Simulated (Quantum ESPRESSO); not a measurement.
**Ta: band-structure run (part 1 of 2)**

The run: band-structure run of Ta (1 atom in the cell). Method and program: Kohn-Sham DFT of a periodic cell, PBEsol, PseudoDojo 0.4.1 SR PBE standard, no spin polarisation (Quantum ESPRESSO 7.5).

The structure derives from an entry of the Crystallography Open Database.

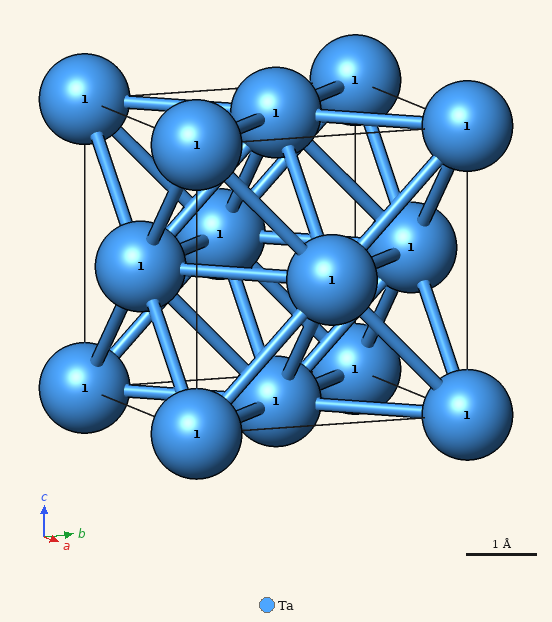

Fig. 1: The structure as given in the input (ball-and-stick view of the cell 4 times as large as that of the calculation, set on its symmetry axes, seen slightly off an axis; atoms are numbered from 1 in the order of the input). An atom can appear more than once, as a periodic image. Near neighbours in the periodic cell (some may lie outside the picture): Ta has 12 Ta at 2.98 Å.

Input file
```
&CONTROL
  calculation = 'scf'
  prefix = 'pwscf'
  outdir = './tmp'
  pseudo_dir = './pseudo'
  tprnfor = .true.
  tstress = .true.
  disk_io = 'low'
/
&SYSTEM
  ibrav = 0
  nat = 1
  ntyp = 1
  ecutwfc = 58
  nbnd = 12
  input_dft = 'pbesol'
  occupations = 'smearing'
  smearing = 'fd'
  degauss = 0.00367493
/
&ELECTRONS
  conv_thr = 2d-10
  electron_maxstep = 120
  mixing_beta = 0.5
/
ATOMIC_SPECIES
Ta   180.9479 Ta.upf
CELL_PARAMETERS angstrom
   0.0000000000    2.1100000000    2.1100000000
   2.1100000000    0.0000000000    2.1100000000
   2.1100000000    2.1100000000    0.0000000000
ATOMIC_POSITIONS crystal
Ta     0.0000000000    0.0000000000    0.0000000000
K_POINTS automatic
11 11 11 0 0 0
```

File bands.in
```
&CONTROL
  calculation = 'bands'
  prefix = 'pwscf'
  outdir = './tmp'
  pseudo_dir = './pseudo'
  disk_io = 'low'
  verbosity = 'high'
/
&SYSTEM
  ibrav = 0
  nat = 1
  ntyp = 1
  ecutwfc = 58
  nbnd = 12
  input_dft = 'pbesol'
  occupations = 'smearing'
  smearing = 'fd'
  degauss = 0.00367493
/
&ELECTRONS
  conv_thr = 1d-08
  electron_maxstep = 120
  mixing_beta = 0.5
  diago_full_acc = .true.
  startingwfc = 'random'
/
ATOMIC_SPECIES
Ta   180.9479 Ta.upf
CELL_PARAMETERS angstrom
   0.0000000000    2.1100000000    2.1100000000
   2.1100000000    0.0000000000    2.1100000000
   2.1100000000    2.1100000000    0.0000000000
ATOMIC_POSITIONS crystal
Ta     0.0000000000    0.0000000000    0.0000000000
K_POINTS crystal
60
 0.0000000000  0.0000000000  0.0000000000 1
 0.0625000000  0.0000000000  0.0625000000 1
 0.1250000000  0.0000000000  0.1250000000 1
 0.1875000000  0.0000000000  0.1875000000 1
 0.2500000000  0.0000000000  0.2500000000 1
 0.3125000000  0.0000000000  0.3125000000 1
 0.3750000000  0.0000000000  0.3750000000 1
 0.4375000000  0.0000000000  0.4375000000 1
 0.5000000000  0.0000000000  0.5000000000 1
 0.5000000000  0.0625000000  0.5625000000 1
 0.5000000000  0.1250000000  0.6250000000 1
 0.5000000000  0.1875000000  0.6875000000 1
 0.5000000000  0.2500000000  0.7500000000 1
 0.4375000000  0.3125000000  0.7500000000 1
 0.3750000000  0.3750000000  0.7500000000 1
 0.3375000000  0.3375000000  0.6750000000 1
 0.3000000000  0.3000000000  0.6000000000 1
 0.2625000000  0.2625000000  0.5250000000 1
 0.2250000000  0.2250000000  0.4500000000 1
 0.1875000000  0.1875000000  0.3750000000 1
 0.1500000000  0.1500000000  0.3000000000 1
 0.1125000000  0.1125000000  0.2250000000 1
 0.0750000000  0.0750000000  0.1500000000 1
 0.0375000000  0.0375000000  0.0750000000 1
 0.0000000000  0.0000000000  0.0000000000 1
 0.0625000000  0.0625000000  0.0625000000 1
 0.1250000000  0.1250000000  0.1250000000 1
 0.1875000000  0.1875000000  0.1875000000 1
 0.2500000000  0.2500000000  0.2500000000 1
 0.3125000000  0.3125000000  0.3125000000 1
 0.3750000000  0.3750000000  0.3750000000 1
 0.4375000000  0.4375000000  0.4375000000 1
 0.5000000000  0.5000000000  0.5000000000 1
 0.5250000000  0.4500000000  0.5250000000 1
 0.5500000000  0.4000000000  0.5500000000 1
 0.5750000000  0.3500000000  0.5750000000 1
 0.6000000000  0.3000000000  0.6000000000 1
 0.6250000000  0.2500000000  0.6250000000 1
 0.5833333333  0.2500000000  0.6666666667 1
 0.5416666667  0.2500000000  0.7083333333 1
 0.5000000000  0.2500000000  0.7500000000 1
 0.5000000000  0.2857142857  0.7142857143 1
 0.5000000000  0.3214285714  0.6785714286 1
 0.5000000000  0.3571428571  0.6428571429 1
 0.5000000000  0.3928571429  0.6071428571 1
 0.5000000000  0.4285714286  0.5714285714 1
 0.5000000000  0.4642857143  0.5357142857 1
 0.5000000000  0.5000000000  0.5000000000 1
 0.4821428571  0.4821428571  0.5357142857 1
 0.4642857143  0.4642857143  0.5714285714 1
 0.4464285714  0.4464285714  0.6071428571 1
 0.4285714286  0.4285714286  0.6428571429 1
 0.4107142857  0.4107142857  0.6785714286 1
 0.3928571429  0.3928571429  0.7142857143 1
 0.3750000000  0.3750000000  0.7500000000 1
 0.6250000000  0.2500000000  0.6250000000 1
 0.5937500000  0.1875000000  0.5937500000 1
 0.5625000000  0.1250000000  0.5625000000 1
 0.5312500000  0.0625000000  0.5312500000 1
 0.5000000000  0.0000000000  0.5000000000 1
```

Hardware: 2 threads of AMD EPYC (Zen 3), 192 GiB of memory available, shared host.

Command:
```bash
OMP_NUM_THREADS=1 mpirun -n 2 pw.x -nk 2 -in pw.in > pw.out
OMP_NUM_THREADS=1 mpirun -n 2 pw.x -nk 2 -in bands.in > bands.out
```

Output
```
This program is part of the open-source Quantum ESPRESSO suite
     for quantum simulation of materials; please cite
         "P. Giannozzi et al., J. Phys.:Condens. Matter 21 395502 (2009);
         "P. Giannozzi et al., J. Phys.:Condens. Matter 29 465901 (2017);
         "P. Giannozzi et al., J. Chem. Phys. 152 154105 (2020);
          URL
     in publications or presentations arising from this work. More details at

     IMPORTANT: XC functional enforced from input :
     Exchange-correlation= PBESOL
                           (   1   4  10   8   0   0   0)
     Any further DFT definition will be discarded
     Please, verify this is what you really want

     Message from routine setup:
     using ibrav=0 with symmetry is DISCOURAGED, use correct ibrav instead

     K-points division:     npool     =       2
     Subspace diagonalization in iterative solution of the eigenvalue problem:
     a serial algorithm will be used

     G-vector sticks info
     --------------------
     sticks:   dense  smooth     PW     G-vecs:    dense   smooth      PW
     Sum         511     511    163                 7631     7631    1411

     Using Slab Decomposition

     bravais-lattice index     =            0
     lattice parameter (alat)  =       5.6389  a.u.
     unit-cell volume          =     126.7868 (a.u.)^3
     number of atoms/cell      =            1
     number of atomic types    =            1
     number of electrons       =        13.00
     number of Kohn-Sham states=           12
     kinetic-energy cutoff     =      58.0000  Ry
     charge density cutoff     =     232.0000  Ry
     scf convergence threshold =      2.0E-10
     mixing beta               =       0.5000
     number of iterations used =            8  plain     mixing
     Exchange-correlation= PBESOL
                           (   1   4  10   8   0   0   0)

     celldm(1)=   5.638925  celldm(2)=   0.000000  celldm(3)=   0.000000
     celldm(4)=   0.000000  celldm(5)=   0.000000  celldm(6)=   0.000000

     crystal axes: (cart. coord. in units of alat)
               a(1) = (   0.000000   0.707107   0.707107 )
               a(2) = (   0.707107   0.000000   0.707107 )
               a(3) = (   0.707107   0.707107   0.000000 )

     reciprocal axes: (cart. coord. in units 2 pi/alat)
               b(1) = ( -0.707107  0.707107  0.707107 )
               b(2) = (  0.707107 -0.707107  0.707107 )
               b(3) = (  0.707107  0.707107 -0.707107 )

     PseudoPot. # 1 for Ta read from file:
     Ta.upf
     Pseudo is Norm-conserving + core correction, Zval = 13.0
     Generated using ONCVPSP code by D. R. Hamann
     Using radial grid of 1450 points,  8 beta functions with:
                l(1) =   0
                l(2) =   0
                l(3) =   1
                l(4) =   1
                l(5) =   2
                l(6) =   2
                l(7) =   3
                l(8) =   3

     atomic species   valence    mass     pseudopotential
     Ta               13.00   180.94790     Ta( 1.00)

     48 Sym. Ops., with inversion, found

   Cartesian axes

     site n.     atom                  positions (alat units)
         1        Ta     tau(   1) = (   0.0000000   0.0000000   0.0000000  )

     number of k points=    56  Fermi-Dirac smearing, width (Ry)=  0.0037
                       cart. coord. in units 2pi/alat
        k(    1) = (   0.0000000   0.0000000   0.0000000), wk =   0.0015026
        k(    2) = (   0.0642824   0.0642824  -0.0642824), wk =   0.0120210
        k(    3) = (   0.1285649   0.1285649  -0.1285649), wk =   0.0120210
        k(    4) = (   0.1928473   0.1928473  -0.1928473), wk =   0.0120210
        k(    5) = (   0.2571297   0.2571297  -0.2571297), wk =   0.0120210
        k(    6) = (   0.3214122   0.3214122  -0.3214122), wk =   0.0120210
        k(    7) = (   0.1285649   0.0000000  -0.0000000), wk =   0.0090158
        k(    8) = (   0.1928473   0.0642824  -0.0642824), wk =   0.0360631
        k(    9) = (   0.2571297   0.1285649  -0.1285649), wk =   0.0360631
        k(   10) = (   0.3214122   0.1928473  -0.1928473), wk =   0.0360631
        k(   11) = (   0.3856946   0.2571297  -0.2571297), wk =   0.0360631
        k(   12) = (  -0.2571297  -0.3856946   0.3856946), wk =   0.0360631
        k(   13) = (  -0.1928473  -0.3214122   0.3214122), wk =   0.0360631
        k(   14) = (  -0.1285649  -0.2571297   0.2571297), wk =   0.0360631
        k(   15) = (  -0.0642824  -0.1928473   0.1928473), wk =   0.0360631
        k(   16) = (  -0.0000000  -0.1285649   0.1285649), wk =   0.0180316
        k(   17) = (   0.2571297   0.0000000  -0.0000000), wk =   0.0090158
        k(   18) = (   0.3214122   0.0642824  -0.0642824), wk =   0.0360631
        k(   19) = (   0.3856946   0.1285649  -0.1285649), wk =   0.0360631
        k(   20) = (   0.4499770   0.1928473  -0.1928473), wk =   0.0360631
        k(   21) = (  -0.1928473  -0.4499770   0.4499770), wk =   0.0360631
        k(   22) = (  -0.1285649  -0.3856946   0.3856946), wk =   0.0360631
        k(   23) = (  -0.0642824  -0.3214122   0.3214122), wk =   0.0360631
        k(   24) = (   0.0000000  -0.2571297   0.2571297), wk =   0.0180316
        k(   25) = (   0.3856946   0.0000000  -0.0000000), wk =   0.0090158
        k(   26) = (   0.4499770   0.0642824  -0.0642824), wk =   0.0360631
        k(   27) = (   0.5142595   0.1285649  -0.1285649), wk =   0.0360631
        k(   28) = (  -0.1285649  -0.5142595   0.5142595), wk =   0.0360631
        k(   29) = (  -0.0642824  -0.4499770   0.4499770), wk =   0.0360631
        k(   30) = (  -0.0000000  -0.3856946   0.3856946), wk =   0.0180316
        k(   31) = (   0.5142595   0.0000000  -0.0000000), wk =   0.0090158
        k(   32) = (   0.5785419   0.0642824  -0.0642824), wk =   0.0360631
        k(   33) = (  -0.0642824  -0.5785419   0.5785419), wk =   0.0360631
        k(   34) = (  -0.0000000  -0.5142595   0.5142595), wk =   0.0180316
        k(   35) = (   0.6428243  -0.0000000   0.0000000), wk =   0.0090158
        k(   36) = (  -0.0000000  -0.6428243   0.6428243), wk =   0.0180316
        k(   37) = (   0.2571297   0.1285649   0.0000000), wk =   0.0360631
        k(   38) = (   0.3214122   0.1928473  -0.0642824), wk =   0.0721262
        k(   39) = (   0.3856946   0.2571297  -0.1285649), wk =   0.0721262
        k(   40) = (  -0.2571297  -0.3856946   0.5142595), wk =   0.0721262
        k(   41) = (   0.3856946   0.1285649  -0.0000000), wk =   0.0360631
        k(   42) = (   0.4499770   0.1928473  -0.0642824), wk =   0.0721262
        k(   43) = (  -0.1928473  -0.4499770   0.5785419), wk =   0.0721262
        k(   44) = (  -0.1285649  -0.3856946   0.5142595), wk =   0.0721262
        k(   45) = (  -0.0642824  -0.3214122   0.4499770), wk =   0.0721262
        k(   46) = (   0.0000000  -0.2571297   0.3856946), wk =   0.0360631
        k(   47) = (   0.5142595   0.1285649   0.0000000), wk =   0.0360631
        k(   48) = (  -0.1285649  -0.5142595   0.6428243), wk =   0.0721262
        k(   49) = (  -0.0642824  -0.4499770   0.5785419), wk =   0.0721262
        k(   50) = (   0.0000000  -0.3856946   0.5142595), wk =   0.0360631
        k(   51) = (  -0.0642824  -0.5785419   0.7071068), wk =   0.0360631
        k(   52) = (  -0.0000000  -0.5142595   0.6428243), wk =   0.0360631
        k(   53) = (  -0.1928473  -0.4499770   0.7071068), wk =   0.0360631
        k(   54) = (  -0.1285649  -0.3856946   0.6428243), wk =   0.0721262
        k(   55) = (  -0.0642824  -0.4499770   0.7071068), wk =   0.0360631
        k(   56) = (   0.0000000  -0.3856946   0.6428243), wk =   0.0360631

     Dense  grid:     7631 G-vectors     FFT dimensions: (  27,  27,  27)

     Initial potential from superposition of free atoms

     starting charge      12.9991, renormalised to      13.0000
     Starting wfcs are   10 randomized atomic wfcs +    2 random wfcs

     Self-consistent Calculation

     iteration #  1     ecut=    58.00 Ry     beta= 0.50
     Davidson diagonalization with overlap
     ethr =  1.00E-02,  avg # of iterations =  4.1

     Threshold (ethr) on eigenvalues was too large:
     Diagonalizing with lowered threshold

     Davidson diagonalization with overlap
     ethr =  2.57E-04,  avg # of iterations =  1.8

     total energy              =    -129.94708375 Ry
     estimated scf accuracy    <       0.03469624 Ry

     iteration #  2     ecut=    58.00 Ry     beta= 0.50
     Davidson diagonalization with overlap
     ethr =  2.67E-04,  avg # of iterations =  1.9

     total energy              =    -129.94970484 Ry
     estimated scf accuracy    <       0.00252142 Ry

     iteration #  3     ecut=    58.00 Ry     beta= 0.50
     Davidson diagonalization with overlap
     ethr =  1.94E-05,  avg # of iterations =  2.4

     total energy              =    -129.94995259 Ry
     estimated scf accuracy    <       0.00015270 Ry

     iteration #  4     ecut=    58.00 Ry     beta= 0.50
     Davidson diagonalization with overlap
     ethr =  1.17E-06,  avg # of iterations =  2.4

     total energy              =    -129.94995971 Ry
     estimated scf accuracy    <       0.00000197 Ry

     iteration #  5     ecut=    58.00 Ry     beta= 0.50
     Davidson diagonalization with overlap
     ethr =  1.51E-08,  avg # of iterations =  2.0

     total energy              =    -129.94996033 Ry
     estimated scf accuracy    <       0.00000027 Ry

     iteration #  6     ecut=    58.00 Ry     beta= 0.50
     Davidson diagonalization with overlap
     ethr =  2.10E-09,  avg # of iterations =  2.0

     total energy              =    -129.94996039 Ry
     estimated scf accuracy    <          1.2E-09 Ry

     iteration #  7     ecut=    58.00 Ry     beta= 0.50
     Davidson diagonalization with overlap
     ethr =  9.44E-12,  avg # of iterations =  2.0

     End of self-consistent calculation
```

The PBEsol band structure behind this took 10 s of wall time on 2 MPI ranks of AMD EPYC 7R43 (Zen 3). The machine was shared with other jobs, which can slow a run.
